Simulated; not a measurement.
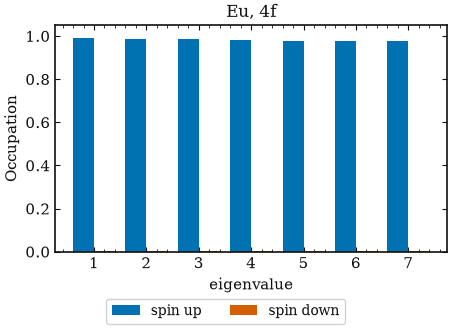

Eigenvalues of the local occupation matrix of the f shell (Löwdin-orthogonalised atomic projectors).

Calculation on EuAg2, space group Imma (No. 74), 6 atoms in the cell.

Computed with an electronic-structure code: DFT r2SCAN, scalar-relativistic, plane waves, PAW, spin-polarised, 4×4×4 k mesh, Gaussian smearing of 0.1 eV.

Question: What configuration do these occupations show?

Answer: Counting eigenvalues over 0.6 as filled, Eu has 7 filled f states (f⁷), 7 up and 0 down; the eigenvalues sum to 6.9.

The run may have settled in a state above the lowest, so this need not be the ground state. The atoms aren't at rest in this cell (largest force 0.5 eV/Å), so the relaxed material can differ. The k mesh is coarse for this system. Spin-orbit coupling is left out, which matters for Eu. Open shells can settle in several states, and this one need not be the lowest.

Cost: the r2SCAN single point behind this (6 atoms in its input) took 25 s of wall time on 8 threads of Arm Neoverse V1, with a peak memory of 1.4 GiB. The host was shared with other jobs. The program was a development build.
